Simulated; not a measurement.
# PS₂ (doublet): correlated methods under varied settings at distance S1–P2 = 2.632 Å

What do other methods and options give for PS₂ (doublet) at this geometry, and how long do they take?

Method: the settings change from run to run; program: unnamed code, Gaussian basis.

40 further runs of the same task are left out: 4 for a known fault of the program, 30 that didn't finish, 6 set aside as unsound or not needed.

## 1. The system

The geometry derives from a PBE0/def2-TZVP stationary point (not a proven minimum). One bond is set to the value named and the two fragments are kept rigid.

3 atoms, charge 0, spin multiplicity 2.

Atoms are counted from 1 here; the program's logs count them from 0.

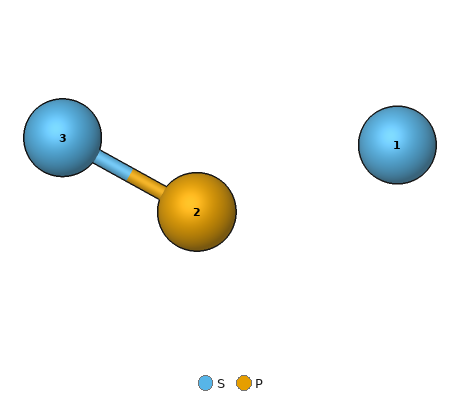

The geometry (sulfur blue, phosphorus amber); atoms are numbered from 1 in the order of the file.

## 2. CASSCF(1,4)/def2-SVP

Input file in.yaml:

```yaml
crystal:
  periodic: [false, false, false]
  atoms:
    - {symbol: S, position_ang: [0.000000, -0.441878, 2.187860]}
    - {symbol: P, position_ang: [0.000000, 0.615247, -0.222516]}
    - {symbol: S, position_ang: [0.000000, -0.152431, -1.972918]}
basis:
  gaussian: {orbitals: def2-SVP}
magnetization: {spin_polarized: false, initial_magnetization: 1}
correlation: {active_space: {window: {electrons: 1, orbitals: 4}, states: [{multiplicity: 2, weights: [1, 1, 1]}]}}
scf: {lower_state_search: light}
```

The run is started by

```
$ dft run in.yaml --threads 1 --pin off --events-out ev --progress --plain --max-ram 2393MiB
```

Output:

```text
Functional definition: HF
  name "HF"
  cite "Fock, Z. Phys. 61, 126 (1930) doi:10.1007/BF01340294"
  parent pbe
  exchange = exact_x
  correlation = 0
826 factors; integrals over basis functions are off by at most 1.2e-7 eV
mean field evaluation 1: about -30889.8984 eV, gradient 2.6e1 eV
mean field evaluation 2: about -30889.9010 eV, gradient 2.6e1 eV
mean field evaluation 4: about -30893.9332 eV, gradient 5.0e0 eV
mean field evaluation 8: about -30894.7362 eV, gradient 1.8e0 eV
mean field evaluation 16: about -30894.9800 eV, gradient 1.1e-6 eV
mean field evaluation 32: about -30894.1624 eV, gradient 1.3e0 eV
mean field evaluation 64: about -30893.2204 eV, gradient 6.5e-1 eV
mean field evaluation 96: about -30893.9842 eV, gradient 1.0e0 eV
mean field evaluation 128: about -30894.8325 eV, gradient 1.5e-5 eV
mean field -30894.97997464 eV, -1135.3695726985 hartree, gradient 4.4e-6 eV, S^2 0.750000; 14 other end points of the search recorded, 0 dependent functions left out
reference -30894.97997464 eV, -1135.3695726985 hartree; 24, 23 occupied and 30, 31 virtual orbitals, 826 factors
state -30893.83483078 eV, -1135.3274894378 hartree
state -30892.62481311 eV, -1135.2830221084 hartree
state -30891.34193956 eV, -1135.2358773751 hartree
Total energy: -30892.60052781 eV, -1135.2821296405 hartree
```

It took 9 s on 1 thread of Arm Neoverse V1, shared host.

From the report: 4 determinants; active occupations (of the averaged states) 0.33, 0.33, 0.33, 0.00.

## 3. CASSCF(1,3)/cc-pVDZ

Input file in.yaml:

```yaml
crystal:
  periodic: [false, false, false]
  atoms:
    - {symbol: S, position_ang: [0.000000, -0.441878, 2.187860]}
    - {symbol: P, position_ang: [0.000000, 0.615247, -0.222516]}
    - {symbol: S, position_ang: [0.000000, -0.152431, -1.972918]}
basis:
  gaussian: {orbitals: cc-pVDZ}
magnetization: {spin_polarized: false, initial_magnetization: 1}
correlation: {active_space: {window: {electrons: 1, orbitals: 3}, states: [{multiplicity: 2, weights: [1, 0.5, 0.5]}]}}
```

Same command.

Output, cut to the lines that bear on the results:

```text
Functional definition: HF
  name "HF"
  cite "Fock, Z. Phys. 61, 126 (1930) doi:10.1007/BF01340294"
  parent pbe
[...]
1026 factors; integrals over basis functions are off by at most 1.4e-7 eV
[...]
mean field -30905.06991937 eV, -1135.7403713282 hartree, gradient 3.0e-6 eV, S^2 0.750000; 14 other end points of the search recorded, 0 dependent functions left out
reference -30905.06991937 eV, -1135.7403713282 hartree; 24, 23 occupied and 30, 31 virtual orbitals, 1026 factors
state -30904.19797919 eV, -1135.7083281174 hartree
state -30902.34579844 eV, -1135.6402617304 hartree
state -30901.41633876 eV, -1135.6061047173 hartree
Total energy: -30903.03952390 eV, -1135.6657556706 hartree
```

Run time: 12 s. Hardware: 1 thread of Arm Neoverse V1, shared host.

From the report: 3 determinants; active occupations (of the averaged states) 0.50, 0.25, 0.25.

## 4. CASSCF(9,5)/6-31G

Input file in.yaml:

```yaml
crystal:
  periodic: [false, false, false]
  atoms:
    - {symbol: S, position_ang: [0.000000, -0.441878, 2.187860]}
    - {symbol: P, position_ang: [0.000000, 0.615247, -0.222516]}
    - {symbol: S, position_ang: [0.000000, -0.152431, -1.972918]}
basis:
  gaussian: {orbitals: 6-31G}
magnetization: {spin_polarized: false, initial_magnetization: 1}
correlation: {active_space: {window: {electrons: 9, orbitals: 5}, states: [{multiplicity: 2, weights: [0.5, 1]}]}}
scf: {lower_state_search: off}
```

Launched as before.

Output, cut to the lines that bear on the results:

```text
Functional definition: HF
  name "HF"
  cite "Fock, Z. Phys. 61, 126 (1930) doi:10.1007/BF01340294"
  parent pbe
[...]
765 factors; integrals over basis functions are off by at most 3.7e-8 eV
[...]
mean field -30900.86065322 eV, -1135.5856836500 hartree, gradient 2.8e-6 eV, S^2 0.750000; 0 other end points of the search recorded, 0 dependent functions left out
reference -30900.86065322 eV, -1135.5856836500 hartree; 24, 23 occupied and 15, 16 virtual orbitals, 765 factors
state -30900.83349488 eV, -1135.5846855997 hartree
state -30900.69670010 eV, -1135.5796584841 hartree
Total energy: -30900.74229836 eV, -1135.5813341893 hartree
Checks for a lower state left out: stability, starts, cluster_reference, orbital_swaps, neighbouring_geometries, increment
```

Wall time 0.84 s (1 thread of Arm Neoverse V1, shared host).

From the report: 5 determinants; active occupations (of the averaged states) 2.00, 2.00, 2.00, 1.67, 1.33.

## 5. BCCD/cc-pVDZ

Input file in.yaml:

```yaml
crystal:
  periodic: [false, false, false]
  atoms:
    - {symbol: S, position_ang: [0.000000, -0.441878, 2.187860]}
    - {symbol: P, position_ang: [0.000000, 0.615247, -0.222516]}
    - {symbol: S, position_ang: [0.000000, -0.152431, -1.972918]}
basis:
  gaussian: {orbitals: cc-pVDZ}
magnetization: {spin_polarized: false, initial_magnetization: 1}
hamiltonian: {xc: {name: B3LYP}}
correlation: {method: bccd, electrons: valence}
scf: {lower_state_search: light}
```

Same command.

Output, cut to the lines that bear on the results:

```text
Functional definition: B3LYP
  name "B3LYP"
  cite "Stephens, Devlin, Chabalowski & Frisch, J. Phys. Chem. 98, 11623 (1994) doi:10.1021/j100096a001"
  cite "Becke, Phys. Rev. A 38, 3098 (1988) doi:10.1103/PhysRevA.38.3098"
  cite "Lee, Yang & Parr, Phys. Rev. B 37, 785 (1988) doi:10.1103/PhysRevB.37.785"
  cite "Vosko, Wilk & Nusair, Can. J. Phys. 58, 1200 (1980) doi:10.1139/p80-159"
[...]
580 factors; integrals over basis functions are off by at most 8.5e-4 eV
[...]
mean field -30959.35402302 eV, -1137.7352753419 hartree, gradient 6.6e-6 eV, S^2 0.750000; 5 other end points of the search recorded, 0 dependent functions left out
[...]
unrestricted determinant -30905.24344682 eV, -1135.7467483444 hartree, S^2 1.4253
15 core orbitals not correlated: weight in the atoms' cores, before any rotation towards them, 1.000 or more for the frozen orbitals, at most 0.000 for the correlated occupied ones
reference -30904.30584244 eV, -1135.7122920190 hartree; 9, 8 occupied and 30, 31 virtual orbitals, 580 factors
second order -10.69538127 eV of doubles, -0.52119736 eV of singles
cycle   1  -10.46088639 eV  change    7.2e-1 eV  update   2.1e-1
[...]
cycle  21  -11.28769932 eV  change    7.5e-7 eV  update   1.2e-5
WARN: the results are in doubt because among natural orbitals full CI differs from the method by -0.129 eV
Total energy: -30915.59354176 eV, -1136.1271073177 hartree
In doubt: among natural orbitals full CI differs from the method by -0.129 eV
```

Run time: 10 s. Hardware: 1 thread of Arm Neoverse V1, shared host.

From the report: correlation -11.2877 eV; largest double amplitude 0.11. The program marks this result as in doubt; its last lines say why.

## 6. CCSD(T) on ROHF/cc-pVDZ

Edit in.yaml of step 5 so:

```diff
@@ -9,4 +9,5 @@
 magnetization: {spin_polarized: false, initial_magnetization: 1}
-hamiltonian: {xc: {name: B3LYP}}
-correlation: {method: bccd, electrons: valence}
-scf: {lower_state_search: light}
+correlation: {method: ccsd_t, electrons: outside_noble_gas}
+accuracy: high
+scf: {lower_state_search: off}
+output: {forces: true}
```

Launched as before.

Output, cut to the lines that bear on the results:

```text
Functional definition: HF
  name "HF"
  cite "Fock, Z. Phys. 61, 126 (1930) doi:10.1007/BF01340294"
  parent pbe
[...]
1092 factors; integrals over basis functions are off by at most 3.3e-9 eV
[...]
mean field -30905.06991943 eV, -1135.7403713303 hartree, gradient 2.3e-8 eV, S^2 0.750000; 0 other end points of the search recorded, 0 dependent functions left out
15 core orbitals not correlated: weight in the atoms' cores, before any rotation towards them, 1.000 or more for the frozen orbitals, at most 0.000 for the correlated occupied ones
reference -30905.06991943 eV, -1135.7403713303 hartree; 9, 8 occupied and 30, 31 virtual orbitals, 1092 factors
second order -9.70168049 eV of doubles, -0.07501530 eV of singles
cycle   1  -10.17183798 eV  change   -3.9e-1 eV  update   1.3e-1
[...]
cycle  39  -10.70718192 eV  change   3.5e-10 eV  update   1.5e-9
perturbative correction -0.58474751 eV, -0.0214890746 hartree
[...]
Total energy: -30916.36184886 eV, -1136.1553420828 hartree
Atom 0 at     0.000000    -0.441878     2.187860 Å, force    -0.000000     0.303817    -1.770821 eV/Å
Atom 1 at     0.000000     0.615247    -0.222516 Å, force     0.000000     0.486534     2.088358 eV/Å
Atom 2 at     0.000000    -0.152431    -1.972918 Å, force    -0.000000    -0.790351    -0.317537 eV/Å
Dipole moment:    -0.000000     0.139762    -0.310483 e Å
Checks for a lower state left out: starts, cluster_reference, orbital_swaps, neighbouring_geometries, increment
```

Run time: 22 s. Hardware: 1 thread of Arm Neoverse V1, shared host.

From the report: correlation -11.2919 eV; T1 0.035; largest double amplitude 0.13.

## 7. MP2 on ROHF/cc-pVDZ

Edit in.yaml of step 6 so:

```diff
@@ -9,5 +9,3 @@
 magnetization: {spin_polarized: false, initial_magnetization: 1}
-correlation: {method: ccsd_t, electrons: outside_noble_gas}
-accuracy: high
-scf: {lower_state_search: off}
-output: {forces: true}
+correlation: {method: mp2, electrons: outside_noble_gas}
+scf: {lower_state_search: light}
```

Same command.

Output, cut to the lines that bear on the results:

```text
Functional definition: HF
  name "HF"
  cite "Fock, Z. Phys. 61, 126 (1930) doi:10.1007/BF01340294"
  parent pbe
[...]
580 factors; integrals over basis functions are off by at most 8.5e-4 eV
[...]
mean field -30905.06981534 eV, -1135.7403675050 hartree, gradient 1.8e-6 eV, S^2 0.750000; 14 other end points of the search recorded, 0 dependent functions left out
[...]
unrestricted determinant -30905.24344682 eV, -1135.7467483444 hartree, S^2 1.4253
15 core orbitals not correlated: weight in the atoms' cores, before any rotation towards them, 1.000 or more for the frozen orbitals, at most 0.000 for the correlated occupied ones
reference -30905.06981534 eV, -1135.7403675050 hartree; 9, 8 occupied and 30, 31 virtual orbitals, 580 factors
second order -9.70163347 eV of doubles, -0.07501543 eV of singles
Total energy: -30914.84646423 eV, -1136.0996527251 hartree
```

Wall time 6 s (1 thread of Arm Neoverse V1, shared host).

## 8. HF/def2-SVP

Edit in.yaml of step 7 so:

```diff
@@ -7,5 +7,5 @@
 basis:
-  gaussian: {orbitals: cc-pVDZ}
+  gaussian: {orbitals: def2-SVP}
 magnetization: {spin_polarized: false, initial_magnetization: 1}
-correlation: {method: mp2, electrons: outside_noble_gas}
-scf: {lower_state_search: light}
+hamiltonian: {xc: hf}
+output: {orbitals: {seedname: orbitals}}
```

The command is unchanged.

Output, cut to the lines that bear on the results:

```text
Functional definition: HF
  name "HF"
  cite "Fock, Z. Phys. 61, 126 (1930) doi:10.1007/BF01340294"
  parent pbe
[...]
481 factors; integrals over basis functions are off by at most 1.1e-3 eV
[...]
mean field -30894.97987200 eV, -1135.3695689264 hartree, gradient 4.8e-6 eV, S^2 0.750000; 4 other end points of the search recorded, 0 dependent functions left out
reference -30894.97987200 eV, -1135.3695689264 hartree; 24, 23 occupied and 30, 31 virtual orbitals, 481 factors
Total energy: -30894.97987200 eV, -1135.3695689264 hartree
```

It took 2.1 s on 1 thread of Arm Neoverse V1, shared host.

## 9. FCI/STO-3G

Edit in.yaml of step 8 so:

```diff
@@ -7,5 +7,5 @@
 basis:
-  gaussian: {orbitals: def2-SVP}
+  gaussian: {orbitals: STO-3G}
 magnetization: {spin_polarized: false, initial_magnetization: 1}
-hamiltonian: {xc: hf}
-output: {orbitals: {seedname: orbitals}}
+hamiltonian: {pseudopotentials: {relativity: scalar}}
+correlation: {method: fci, electrons: valence}
```

Launched as before.

Output, cut to the lines that bear on the results:

```text
Functional definition: HF
  name "HF"
  cite "Fock, Z. Phys. 61, 126 (1930) doi:10.1007/BF01340294"
  parent pbe
[...]
453 factors; integrals over basis functions are off by at most 2.8e-8 eV
[...]
mean field -30624.21248839 eV, -1125.4190511117 hartree, gradient 2.9e-6 eV, S^2 0.750000; 17 other end points of the search recorded, 0 dependent functions left out
[...]
determinant -30624.21248839 eV, -1125.4190511117 hartree, with singles and doubles -30628.33007015 eV, -1125.5703694502 hartree
determinant -30624.12809496 eV, -1125.4159497101 hartree, with singles and doubles -30628.27425605 eV, -1125.5683183198 hartree
determinant -30623.44593108 eV, -1125.3908806502 hartree, with singles and doubles -30626.71296863 eV, -1125.5109420654 hartree
determinant -30622.31627939 eV, -1125.3493667162 hartree, with singles and doubles -30625.03804401 eV, -1125.4493897211 hartree
determinant -30621.55588491 eV, -1125.3214227343 hartree, with singles and doubles -30624.63565218 eV, -1125.4346020940 hartree
determinant -30624.21248839 eV, -1125.4190511117 hartree, with singles and doubles -30628.35356335 eV, -1125.5712328095 hartree
determinant -30624.12809496 eV, -1125.4159497101 hartree, with singles and doubles -30628.29403160 eV, -1125.5690450580 hartree
unrestricted determinant -30624.98669657 eV, -1125.4475027373 hartree, S^2 1.9557
15 core orbitals not correlated: weight in the atoms' cores, before any rotation towards them, 1.000 or more for the frozen orbitals, at most 0.000 for the correlated occupied ones
reference -30624.21248839 eV, -1125.4190511117 hartree; 9, 8 occupied and 3, 4 virtual orbitals, 453 factors
state -30628.68574871 eV, -1125.5834403962 hartree
Total energy: -30628.68574871 eV, -1125.5834403962 hartree
Relativity: scalar
```

Run time: 3.6 s. Hardware: 1 thread of Arm Neoverse V1, shared host.

From the report: 54,423 determinants, symmetry A'.

## 10. BCCD/cc-pVDZ

Input file in.yaml:

```yaml
crystal:
  periodic: [false, false, false]
  atoms:
    - {symbol: S, position_ang: [0.000000, -0.441878, 2.187860]}
    - {symbol: P, position_ang: [0.000000, 0.615247, -0.222516]}
    - {symbol: S, position_ang: [0.000000, -0.152431, -1.972918]}
basis:
  gaussian: {orbitals: cc-pVDZ, fitting: {mean_field: def2-universal-jkfit}}
magnetization: {spin_polarized: true, initial_magnetization: 1}
hamiltonian: {xc: {name: PBE}}
correlation: {method: bccd, electrons: outside_noble_gas}
accuracy: high
```

The command is unchanged.

Output, cut to the lines that bear on the results:

```text
Functional definition: PBE
  name "PBE"
  cite "Perdew, Burke & Ernzerhof, Phys. Rev. Lett. 77, 3865 (1996) doi:10.1103/PhysRevLett.77.3865"
  parent pbe
[...]
384 factors; integrals over basis functions are off by at most 7.2e-3 eV
[...]
mean field -30944.80834227 eV, -1137.2007314340 hartree, gradient 4.5e-8 eV, S^2 0.773642; 15 other end points of the search recorded, 0 dependent functions left out
15 core orbitals not correlated: weight in the atoms' cores, before any rotation towards them, 1.000 or more for the frozen orbitals, at most 0.000 for the correlated occupied ones
reference -30903.94404655 eV, -1135.6989962652 hartree; 9, 8 occupied and 30, 31 virtual orbitals, 384 factors
second order -11.09927162 eV of doubles, -0.70004059 eV of singles
cycle   1  -10.51324430 eV  change     1.2e0 eV  update   2.6e-1
[...]
cycle  43  -11.58679221 eV  change  -5.6e-10 eV  update   1.7e-9
WARN: the results are in doubt because among natural orbitals full CI differs from the method by -0.132 eV
Total energy: -30915.53083876 eV, -1136.1248030251 hartree
In doubt: among natural orbitals full CI differs from the method by -0.132 eV
```

Wall time 22 s (1 thread of Arm Neoverse V1, shared host).

From the report: ⟨S²⟩ of the determinant 0.774 (pure doublet: 0.75); correlation -11.5868 eV; largest double amplitude 0.11. Mind the lines of doubt at the end of the log.

## 11. All runs side by side

 † marks a result that the program doubts.

```csv
level,correlated,functions,energy (eV),time
"CASSCF(1,4)/def2-SVP (mean of several states)",,54,-30892.6005,9 s
"CASSCF(1,3)/cc-pVDZ (mean of several states)",,54,-30903.0395,12 s
"CASSCF(9,5)/6-31G (mean of several states)",,39,-30900.7423,0.84 s
BCCD/cc-pVDZ (on B3LYP orbitals) †,valence,54,-30915.5935,10 s
CCSD(T) on ROHF/cc-pVDZ,outside noble gas,54,-30916.3618,22 s
MP2 on ROHF/cc-pVDZ,outside noble gas,54,-30914.8465,6 s
HF/def2-SVP,,54,-30894.9799,2.1 s
FCI/STO-3G (relativity set),valence,27,-30628.6857,3.6 s
BCCD/cc-pVDZ (on PBE orbitals) †,outside noble gas,54,-30915.5308,22 s
```

## 12. Summary of results

| quantity | value |
| --- | --- |
| runs | 9 |
| quickest | CASSCF(9,5)/6-31G (mean of several states), 0.84 s |
| slowest | BCCD/cc-pVDZ (on PBE orbitals) †, 22 s |

**Reading.** Total energies in different bases, with other cores or another treatment of relativity can't be set against each other. BCCD/cc-pVDZ (on PBE orbitals) † took 26 times as long as CASSCF(9,5)/6-31G (mean of several states); the jobs differ in more than the method.
